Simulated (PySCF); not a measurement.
# H3O+: a look at the electrons, part 3 of 4

Aim: take H3O+ and compute its lowest excited states, analyse its density (charges, bond critical points, surface potential), see where an electron leaves and enters, localise its valence orbitals and measure its response to a uniform field.

PySCF 2.14.0; Gaussian basis, gas phase.

## Step 6: Removing and adding an electron (BP86/cc-pvdz)

input.py

```python
import numpy as np
from pyscf import gto, scf, dft
from pyscf.scf import atom_ks, atom_hf
from scipy.linalg import block_diag

def solve(mol, dm0=None, hcore=None):
    mf = (dft.UKS if mol.spin else dft.RKS)(mol, xc='bp86')
    mf.grids.level = 3
    mf = mf.density_fit(auxbasis='def2-universal-jkfit')
    mf.conv_tol, mf.max_cycle = 1e-8, 80
    if hcore is not None:
        mf.get_hcore = lambda *args: hcore
    mf.kernel(dm0)
    if not mf.converged:
        mf = mf.newton().run(mf.mo_coeff, mf.mo_occ, max_cycle=30)
    assert mf.converged, 'SCF not converged'
    return mf

mol = gto.M(atom='''
O      0.00000     0.00000     0.07752
H      0.85298    -0.39891    -0.20672
H     -0.77197    -0.53924    -0.20671
H     -0.08103     0.93815    -0.20671
''', basis='cc-pvdz', charge=1, spin=0, verbose=4)
mf = solve(mol)
out = dict(e0=mf.e_tot, dm0=mf.make_rdm1(), c=mf.mo_coeff, occ=mf.mo_occ, eps=mf.mo_energy)
for name, dq, spin in [('cation', 1, 1), ('anion', -1, 1)]:
    ion = mol.copy().set(charge=mol.charge + dq, spin=spin).build()
    mi = solve(ion)
    if spin and dq > 0 and mol.nao < 130:
        c, _, stable, _ = mi.stability(return_status=True)
        if not stable:
            mi = solve(ion, mi.make_rdm1(c, mi.mo_occ))
    print(name, 'vertical energy change / eV', (mi.e_tot - mf.e_tot) * 27.211386)
    out.update({'e_' + name: mi.e_tot, 'dm_' + name: mi.make_rdm1(), 's2_' + name: mi.spin_square()[0], 'eps_' + name: mi.mo_energy, 'occ_' + name: mi.mo_occ})
# spherically averaged free atoms, for the promolecule
atm = atom_ks.get_atm_nrks(mol, xc='bp86')
pro = block_diag(*[(atm[a[0]][2] * atm[a[0]][3]) @ atm[a[0]][2].T for a in mol._atom])
np.savez('result.npz', pro=pro, **out)
```

Started as:

```console
$ OMP_NUM_THREADS=1 python input.py
```

Output:

```text
[ENV] PYSCF_TMPDIR <dir>
[ENV] PYSCF_MAX_MEMORY 1650
[INPUT] verbose = 4
[INPUT] num. atoms = 4
[INPUT] num. electrons = 10
[INPUT] charge = 1
[INPUT] spin (= nelec alpha-beta = 2S) = 0
[INPUT] symmetry False subgroup None
[INPUT] Mole.unit = angstrom
[INPUT] Symbol           X                Y                Z      unit          X                Y                Z       unit  Magmom
[INPUT]  1 O      0.000000000000   0.000000000000   0.077520000000 AA    0.000000000000   0.000000000000   0.146491569176 Bohr   0.0
[INPUT]  2 H      0.852980000000  -0.398910000000  -0.206720000000 AA    1.611898589732  -0.753830648350  -0.390644184470 Bohr   0.0
[INPUT]  3 H     -0.771970000000  -0.539240000000  -0.206710000000 AA   -1.458811876380  -1.019015915410  -0.390625287209 Bohr   0.0
[INPUT]  4 H     -0.081030000000   0.938150000000  -0.206710000000 AA   -0.153124507874   1.772846563761  -0.390625287209 Bohr   0.0

nuclear repulsion = 13.8852080140892
number of shells = 14
number of NR pGTOs = 47
number of NR cGTOs = 29
basis = cc-pvdz
ecp = {}

******** <class 'pyscf.df.df_jk.DFRKS'> ********
method = DFRKS
initial guess = minao
damping factor = 0
level_shift factor = 0
DIIS = <class 'pyscf.scf.diis.CDIIS'>
diis_start_cycle = 1
diis_space = 8
diis_damp = 0
SCF conv_tol = 1e-08
SCF conv_tol_grad = None
SCF max_cycles = 80
direct_scf = False
XC library pyscf.dft.libxc version 7.0.0
    S. Lehtola, C. Steigemann, M. J.T. Oliveira, and M. A.L. Marques.,  SoftwareX 7, 1–5 (2018)
XC functionals = bp86
    A. D. Becke.,  Phys. Rev. A 38, 3098 (1988)
    J. P. Perdew.,  Phys. Rev. B 33, 8822 (1986)
radial grids:
    Treutler-Ahlrichs [JCP 102, 346 (1995); DOI:10.1063/1.469408] (M4) radial grids

becke partition: Becke, JCP 88, 2547 (1988); DOI:10.1063/1.454033
pruning grids: <function nwchem_prune at 0xff974b4e7600>
grids dens level: 3
symmetrized grids: False
atomic radii adjust function: <function treutler_atomic_radii_adjust at 0xff974b51c540>
small_rho_cutoff = 0
Set gradient conv threshold to 0.0001
Initial guess from minao.
tot grids = 43512
init E= -77.0639067691243
[... the frontier-level lines of each cycle are left out ...]
cycle= 1 E= -76.6743978646354  delta_E= 0.39  |g|= 0.432  |ddm|= 1.58
cycle= 2 E= -76.6326400856502  delta_E= 0.0418  |g|= 0.647  |ddm|= 0.514
cycle= 3 E= -76.7055425639925  delta_E= -0.0729  |g|= 0.0425  |ddm|= 0.328
cycle= 4 E= -76.7058564121961  delta_E= -0.000314  |g|= 0.00488  |ddm|= 0.0233
cycle= 5 E= -76.7058606296237  delta_E= -4.22e-06  |g|= 0.00012  |ddm|= 0.00311
cycle= 6 E= -76.7058606329641  delta_E= -3.34e-09  |g|= 2.96e-05  |ddm|= 0.000117
Extra cycle  E= -76.7058606327337  delta_E= 2.3e-10  |g|= 4.76e-05  |ddm|= 3.82e-05
converged SCF energy = -76.7058606327337

******** <class 'pyscf.df.df_jk.DFUKS'> ********
method = DFUKS
initial guess = minao
damping factor = 0
level_shift factor = 0
DIIS = <class 'pyscf.scf.diis.CDIIS'>
diis_start_cycle = 1
diis_space = 8
diis_damp = 0
SCF conv_tol = 1e-08
SCF conv_tol_grad = None
SCF max_cycles = 80
direct_scf = False
number electrons alpha = 5  beta = 4
XC library pyscf.dft.libxc version 7.0.0
    S. Lehtola, C. Steigemann, M. J.T. Oliveira, and M. A.L. Marques.,  SoftwareX 7, 1–5 (2018)
XC functionals = bp86
    A. D. Becke.,  Phys. Rev. A 38, 3098 (1988)
    J. P. Perdew.,  Phys. Rev. B 33, 8822 (1986)
radial grids:
    Treutler-Ahlrichs [JCP 102, 346 (1995); DOI:10.1063/1.469408] (M4) radial grids

becke partition: Becke, JCP 88, 2547 (1988); DOI:10.1063/1.454033
pruning grids: <function nwchem_prune at 0xff974b4e7600>
grids dens level: 3
symmetrized grids: False
atomic radii adjust function: <function treutler_atomic_radii_adjust at 0xff974b51c540>
small_rho_cutoff = 0
Set gradient conv threshold to 0.0001
tot grids = 43512
init E= -77.0639067691243


cycle= 1 E= -75.7544837138099  delta_E= 1.31  |g|= 0.271  |ddm|= 1.18
cycle= 2 E= -75.7599515548499  delta_E= -0.00547  |g|= 0.297  |ddm|= 0.329
cycle= 3 E= -75.7912407315408  delta_E= -0.0313  |g|= 0.0194  |ddm|= 0.161
cycle= 4 E= -75.7913717603584  delta_E= -0.000131  |g|= 0.00656  |ddm|= 0.0141
cycle= 5 E= -75.7913895500184  delta_E= -1.78e-05  |g|= 0.000875  |ddm|= 0.00374
cycle= 6 E= -75.7913900305527  delta_E= -4.81e-07  |g|= 7.55e-05  |ddm|= 0.000951
cycle= 7 E= -75.7913900367925  delta_E= -6.24e-09  |g|= 8.6e-06  |ddm|= 0.000129
Extra cycle  E= -75.7913900367972  delta_E= -4.66e-12  |g|= 9e-06  |ddm|= 9.96e-06
converged SCF energy = -75.7913900367972  <S^2> = 0.7519201  2S+1 = 2.0019192
uhf_internal: lowest eigs of H = [1.23077641 1.29251433 1.29323058]
<class 'pyscf.df.df_jk.DFUKS'> wavefunction is stable in the internal stability analysis
cation vertical energy change / eV 24.88401237167987

******** <class 'pyscf.df.df_jk.DFUKS'> ********
method = DFUKS
initial guess = minao
damping factor = 0
level_shift factor = 0
DIIS = <class 'pyscf.scf.diis.CDIIS'>
diis_start_cycle = 1
diis_space = 8
diis_damp = 0
SCF conv_tol = 1e-08
SCF conv_tol_grad = None
SCF max_cycles = 80
direct_scf = False
number electrons alpha = 6  beta = 5
XC library pyscf.dft.libxc version 7.0.0
    S. Lehtola, C. Steigemann, M. J.T. Oliveira, and M. A.L. Marques.,  SoftwareX 7, 1–5 (2018)
XC functionals = bp86
    A. D. Becke.,  Phys. Rev. A 38, 3098 (1988)
    J. P. Perdew.,  Phys. Rev. B 33, 8822 (1986)
radial grids:
    Treutler-Ahlrichs [JCP 102, 346 (1995); DOI:10.1063/1.469408] (M4) radial grids

becke partition: Becke, JCP 88, 2547 (1988); DOI:10.1063/1.454033
pruning grids: <function nwchem_prune at 0xff974b4e7600>
grids dens level: 3
symmetrized grids: False
atomic radii adjust function: <function treutler_atomic_radii_adjust at 0xff974b51c540>
small_rho_cutoff = 0
Set gradient conv threshold to 0.0001
tot grids = 43512
init E= -77.0639067691243


cycle= 1 E= -76.8273732733618  delta_E= 0.237  |g|= 0.394  |ddm|= 1.83
cycle= 2 E= -76.7183371014378  delta_E= 0.109  |g|= 0.671  |ddm|=  0.7
cycle= 3 E= -76.8816932279832  delta_E= -0.163  |g|= 0.0126  |ddm|= 0.45
cycle= 4 E= -76.8817564017801  delta_E= -6.32e-05  |g|= 0.0027  |ddm|= 0.0149
cycle= 5 E= -76.8817588884838  delta_E= -2.49e-06  |g|= 0.000316  |ddm|= 0.00239
cycle= 6 E= -76.881758935319  delta_E= -4.68e-08  |g|= 3.04e-05  |ddm|= 0.000317
cycle= 7 E= -76.8817589362635  delta_E= -9.44e-10  |g|= 4.63e-06  |ddm|= 4.63e-05
Extra cycle  E= -76.8817589362704  delta_E= -6.93e-12  |g|= 5.11e-06  |ddm|= 8.03e-06
converged SCF energy = -76.8817589362704  <S^2> = 0.75086343  2S+1 = 2.0008632
anion vertical energy change / eV -4.786436634282644
Spherically averaged atomic KS for {'O', 'H'}

******** <class 'pyscf.scf.atom_ks.AtomSphAverageRKS'> ********
method = AtomSphAverageRKS
initial guess = vsap
damping factor = 0
level_shift factor = 0
diis_start_cycle = 1
diis_space = 12
SCF conv_tol = 1e-09
SCF conv_tol_grad = None
SCF max_cycles = 50
direct_scf = True
direct_scf_tol = 1e-13
XC library pyscf.dft.libxc version 7.0.0
    S. Lehtola, C. Steigemann, M. J.T. Oliveira, and M. A.L. Marques.,  SoftwareX 7, 1–5 (2018)
XC functionals = bp86
    A. D. Becke.,  Phys. Rev. A 38, 3098 (1988)
    J. P. Perdew.,  Phys. Rev. B 33, 8822 (1986)
radial grids:
    Treutler-Ahlrichs [JCP 102, 346 (1995); DOI:10.1063/1.469408] (M4) radial grids

becke partition: Becke, JCP 88, 2547 (1988); DOI:10.1063/1.454033
pruning grids: <function nwchem_prune at 0xff974b4e7600>
grids dens level: 3
symmetrized grids: False
atomic radii adjust function: <function treutler_atomic_radii_adjust at 0xff974b51c540>
User specified grid scheme (100, 434)
small_rho_cutoff = 0
Set gradient conv threshold to 3.16228e-05
tot grids = 24752
init E= -61.1048455645336
cycle= 1 E= -61.1051735938731  delta_E= -0.000328  |g|=    0  |ddm|= 0.0566
cycle= 2 E= -61.1052041074528  delta_E= -3.05e-05  |g|=    0  |ddm|= 0.0394
cycle= 3 E= -61.1053822040096  delta_E= -0.000178  |g|=    0  |ddm|= 0.0197
cycle= 4 E= -61.105382249684  delta_E= -4.57e-08  |g|=    0  |ddm|= 0.00151
cycle= 5 E= -61.1053825115737  delta_E= -2.62e-07  |g|=    0  |ddm|= 0.000756
cycle= 6 E= -61.1053825116419  delta_E= -6.82e-11  |g|=    0  |ddm|= 5.84e-05
Extra cycle  E= -61.1053825116997  delta_E= -5.79e-11  |g|=    0  |ddm|= 5.39e-05
Atomic HF for atom  O  converged. SCF energy = -61.1053825116997

******** <class 'pyscf.scf.atom_ks.AtomSphAverageRKS'> ********
method = AtomSphAverageRKS
initial guess = vsap
damping factor = 0
level_shift factor = 0
diis_start_cycle = 1
diis_space = 12
SCF conv_tol = 1e-09
SCF conv_tol_grad = None
SCF max_cycles = 50
direct_scf = True
direct_scf_tol = 1e-13
XC library pyscf.dft.libxc version 7.0.0
    S. Lehtola, C. Steigemann, M. J.T. Oliveira, and M. A.L. Marques.,  SoftwareX 7, 1–5 (2018)
XC functionals = bp86
    A. D. Becke.,  Phys. Rev. A 38, 3098 (1988)
    J. P. Perdew.,  Phys. Rev. B 33, 8822 (1986)
radial grids:
    Treutler-Ahlrichs [JCP 102, 346 (1995); DOI:10.1063/1.469408] (M4) radial grids

becke partition: Becke, JCP 88, 2547 (1988); DOI:10.1063/1.454033
pruning grids: <function nwchem_prune at 0xff974b4e7600>
grids dens level: 3
symmetrized grids: False
atomic radii adjust function: <function treutler_atomic_radii_adjust at 0xff974b51c540>
User specified grid scheme (100, 434)
small_rho_cutoff = 0
Set gradient conv threshold to 3.16228e-05
tot grids = 26240
init E= 13.4316806927315
cycle= 1 E= 13.421574674029  delta_E= -0.0101  |g|=    0  |ddm|= 0.26
cycle= 2 E= 13.4214363517862  delta_E= -0.000138  |g|=    0  |ddm|= 0.0303
cycle= 3 E= 13.4214341019827  delta_E= -2.25e-06  |g|=    0  |ddm|= 0.00386
cycle= 4 E= 13.4214340657157  delta_E= -3.63e-08  |g|=    0  |ddm|= 0.00049
cycle= 5 E= 13.4214340651303  delta_E= -5.85e-10  |g|=    0  |ddm|= 6.23e-05
Extra cycle  E= 13.4214340651208  delta_E= -9.45e-12  |g|=    0  |ddm|= 7.91e-06
Atomic HF for atom  H  converged. SCF energy = 13.4214340651208
```

It took 5.6 s on 1 thread of Arm Neoverse V1, shared host; peak memory 0.22 GiB.

## Step 7: Post-processing

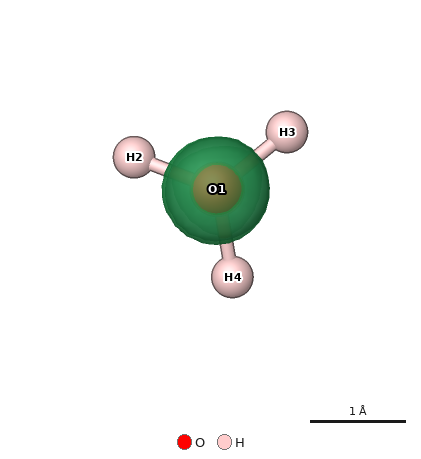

Fukui function f⁻ = ρ(N) − ρ(N−1) at fixed geometry, surfaces at ±0.2 e/Å³ (green positive, purple negative).

> Which atoms respond most to the removal of an electron?

f⁻ (Hirshfeld-condensed), largest first: O1 (0.58) and H2, H3 and H4 (0.14 each); the vertical ionisation energy is 24.88 eV. Orbital relaxation makes it negative in places (0.15 e in all).

```csv
atom,f⁻,f⁺,charge
O1,+0.58,+0.19,+0.07
H2,+0.14,+0.27,+0.31
H3,+0.14,+0.27,+0.31
H4,+0.14,+0.27,+0.31
```

## Step 8: Localised orbitals (PBE/6-31+g*)

input.py

```python
import numpy as np
from pyscf import gto, scf, dft, lo
from pyscf.data.elements import chemcore

def solve(mol, dm0=None, hcore=None):
    mf = (dft.UKS if mol.spin else dft.RKS)(mol, xc='pbe')
    mf.grids.level = 3
    mf = mf.density_fit(auxbasis='def2-universal-jkfit')
    mf.conv_tol, mf.max_cycle = 1e-8, 80
    if hcore is not None:
        mf.get_hcore = lambda *args: hcore
    mf.kernel(dm0)
    if not mf.converged:
        mf = mf.newton().run(mf.mo_coeff, mf.mo_occ, max_cycle=30)
    assert mf.converged, 'SCF not converged'
    return mf

mol = gto.M(atom='''
O      0.00000     0.00000     0.07752
H      0.85298    -0.39891    -0.20672
H     -0.77197    -0.53924    -0.20671
H     -0.08103     0.93815    -0.20671
''', basis='6-31+g*', charge=1, spin=0, verbose=4)
mf = solve(mol)
occ_all = mf.mo_coeff[:, mf.mo_occ > 0]
occ = occ_all[:, chemcore(mol):]
loc = lo.ibo.ibo(mol, occ, iaos=lo.iao.iao(mol, occ_all))
fock, s = mf.get_fock(), mf.get_ovlp()
ortho = lo.orth_ao(mol, 'meta_lowdin')
ortho = lo.vec_lowdin(lo.iao.iao(mol, occ_all), s)
labels = lo.iao.reference_mol(mol).ao_labels(fmt=None)
vir = lo.vvo.livvo(mol, occ_all, mf.mo_coeff[:, mf.mo_occ == 0])
both = np.hstack([loc, vir])
p = (ortho.T @ s @ both) ** 2
pop = np.array([p[[l[0] == a for l in labels]].sum(0) for a in range(mol.natm)])
spd = np.array([[p[[l[0] == a and l[2][-1] == k for l in labels]].sum(0) for k in 'spd'] for a in range(mol.natm)])
eps = np.einsum('pi,pq,qi->i', both, fock, both)
for i in np.argsort(eps):
    top = np.argsort(-pop[:, i])[:3]
    print('%3d %s %9.4f Eh ' % (i + 1, 'occ' if i < loc.shape[1] else 'vir', eps[i]), '  '.join('%s%d %.3f' % (mol.atom_symbol(a), a + 1, pop[a, i]) for a in top))
np.savez('result.npz', c=both, nocc=loc.shape[1], pop=pop, spd=spd, eps=eps, e=mf.e_tot)
```

Started as:

```console
$ OMP_NUM_THREADS=1 python input.py
```

Output:

```text
[ENV] PYSCF_TMPDIR <dir>
[ENV] PYSCF_MAX_MEMORY 1650
[INPUT] verbose = 4
[INPUT] num. atoms = 4
[INPUT] num. electrons = 10
[INPUT] charge = 1
[INPUT] spin (= nelec alpha-beta = 2S) = 0
[INPUT] symmetry False subgroup None
[INPUT] Mole.unit = angstrom
[INPUT] Symbol           X                Y                Z      unit          X                Y                Z       unit  Magmom
[INPUT]  1 O      0.000000000000   0.000000000000   0.077520000000 AA    0.000000000000   0.000000000000   0.146491569176 Bohr   0.0
[INPUT]  2 H      0.852980000000  -0.398910000000  -0.206720000000 AA    1.611898589732  -0.753830648350  -0.390644184470 Bohr   0.0
[INPUT]  3 H     -0.771970000000  -0.539240000000  -0.206710000000 AA   -1.458811876380  -1.019015915410  -0.390625287209 Bohr   0.0
[INPUT]  4 H     -0.081030000000   0.938150000000  -0.206710000000 AA   -0.153124507874   1.772846563761  -0.390625287209 Bohr   0.0

nuclear repulsion = 13.8852080140892
number of shells = 14
number of NR pGTOs = 43
number of NR cGTOs = 24
basis = 6-31+g*
ecp = {}

******** <class 'pyscf.df.df_jk.DFRKS'> ********
method = DFRKS
initial guess = minao
damping factor = 0
level_shift factor = 0
DIIS = <class 'pyscf.scf.diis.CDIIS'>
diis_start_cycle = 1
diis_space = 8
diis_damp = 0
SCF conv_tol = 1e-08
SCF conv_tol_grad = None
SCF max_cycles = 80
direct_scf = False
XC library pyscf.dft.libxc version 7.0.0
    S. Lehtola, C. Steigemann, M. J.T. Oliveira, and M. A.L. Marques.,  SoftwareX 7, 1–5 (2018)
XC functionals = pbe
    J. P. Perdew, K. Burke, and M. Ernzerhof.,  Phys. Rev. Lett. 77, 3865 (1996)
    J. P. Perdew, K. Burke, and M. Ernzerhof.,  Phys. Rev. Lett. 78, 1396 (1997)
    J. P. Perdew, K. Burke, and M. Ernzerhof.,  Phys. Rev. Lett. 77, 3865 (1996)
    J. P. Perdew, K. Burke, and M. Ernzerhof.,  Phys. Rev. Lett. 78, 1396 (1997)
radial grids:
    Treutler-Ahlrichs [JCP 102, 346 (1995); DOI:10.1063/1.469408] (M4) radial grids

becke partition: Becke, JCP 88, 2547 (1988); DOI:10.1063/1.454033
pruning grids: <function nwchem_prune at 0xee1612a87600>
grids dens level: 3
symmetrized grids: False
atomic radii adjust function: <function treutler_atomic_radii_adjust at 0xee1612ac0540>
small_rho_cutoff = 0
Set gradient conv threshold to 0.0001
Initial guess from minao.
tot grids = 43512
init E= -76.9663471108411
  HOMO = -0.444113846452243  LUMO = -0.0367807681989283  gap/eV = 11.08410
cycle= 1 E= -76.5789243619066  delta_E= 0.387  |g|= 0.373  |ddm|= 1.32
  HOMO = -0.601748319884853  LUMO = -0.280520581265028  gap/eV = 8.74105
cycle= 2 E= -76.5455946190983  delta_E= 0.0333  |g|= 0.572  |ddm|= 0.474
  HOMO = -0.694948806102015  LUMO = -0.301575702922528  gap/eV = 10.70423
cycle= 3 E= -76.6036483028047  delta_E= -0.0581  |g|= 0.0458  |ddm|= 0.305
  HOMO = -0.686728208022845  LUMO = -0.294979064717876  gap/eV = 10.66004
cycle= 4 E= -76.6040324085693  delta_E= -0.000384  |g|= 0.00477  |ddm|= 0.031
  HOMO = -0.685353881327714  LUMO = -0.294553973864189  gap/eV = 10.63421
cycle= 5 E= -76.6040369895727  delta_E= -4.58e-06  |g|= 0.000161  |ddm|= 0.00397
  HOMO = -0.685322637138654  LUMO = -0.294555987502096  gap/eV = 10.63330
cycle= 6 E= -76.6040369964601  delta_E= -6.89e-09  |g|= 3.05e-05  |ddm|= 0.000192
  HOMO = -0.68533740738895  LUMO = -0.294561884549702  gap/eV = 10.63354
Extra cycle  E= -76.6040369961553  delta_E= 3.05e-10  |g|= 5.19e-05  |ddm|= 4.1e-05
converged SCF energy = -76.6040369961553
 Iterative localization: IB/P4/2x2, 5 iter; Final gradient 5.74e-10
 Iterative localization: IB/P4/2x2, 4 iter; Final gradient 8.65e-09
  1 occ   -1.0385 Eh  O1 0.735  H4 0.265  H3 0.000
  2 occ   -1.0384 Eh  O1 0.735  H2 0.265  H4 0.000
  3 occ   -1.0384 Eh  O1 0.735  H3 0.265  H4 0.000
  4 occ   -0.7115 Eh  O1 1.000  H4 0.000  H2 0.000
  5 vir   -0.1595 Eh  H3 0.734  O1 0.266  H4 0.000
  7 vir   -0.1595 Eh  H2 0.734  O1 0.266  H4 0.000
  6 vir   -0.1595 Eh  H4 0.734  O1 0.266  H3 0.000
```

Wall time 1.2 s (1 thread of Arm Neoverse V1, shared host); peak memory 0.19 GiB.

## Step 9: Post-processing

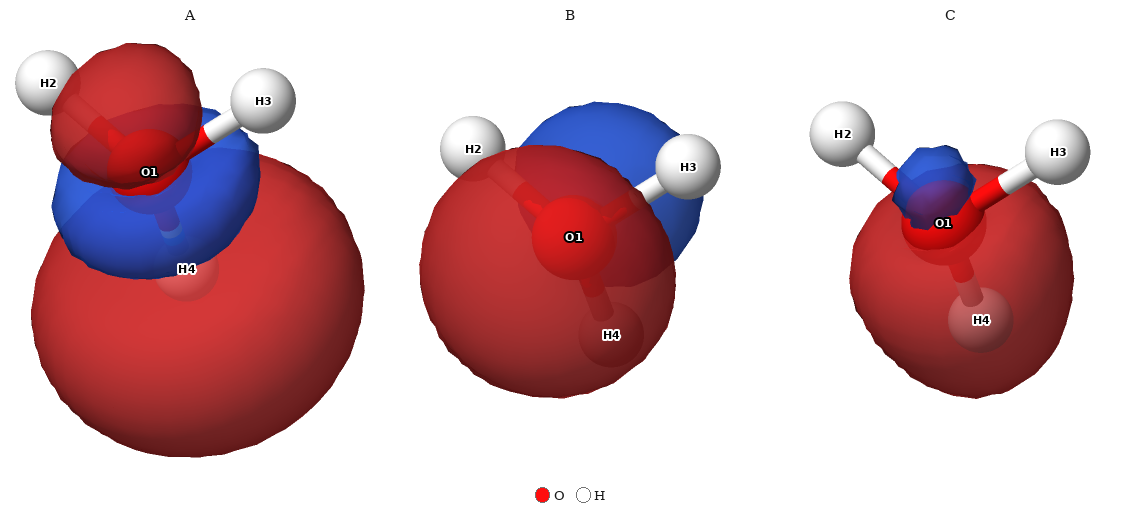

Intrinsic bond orbitals (IBO), occupied and valence-virtual; each surface holds about 85 % of the orbital's density. Energies are diagonal elements of the Fock matrix.

> Identify each orbital.

By panel:
- A: σ* orbital H4–O1 (H4 73 %, O1 27 %; −4.3 eV)
- B: lone pair on O1 (sp6.1-type) (O1 100 %; −19.4 eV)
- C: σ bond O1–H4 (O1 74 %, H4 26 %; −28.3 eV)

> How do all the valence pairs divide up?

4 pairs: 3 σ bonds and 1 lone pair.

Intrinsic bond orbitals (IBO), occupied:

- σ bond O1–H4 (O1 74 %, H4 26 %; −28.3 eV)
- σ bond O1–H2 (O1 74 %, H2 26 %; −28.3 eV)
- σ bond O1–H3 (O1 74 %, H3 26 %; −28.3 eV)
- lone pair on O1 (sp6.1-type) (O1 100 %; −19.4 eV)

(Continued in part 4 of 4.)
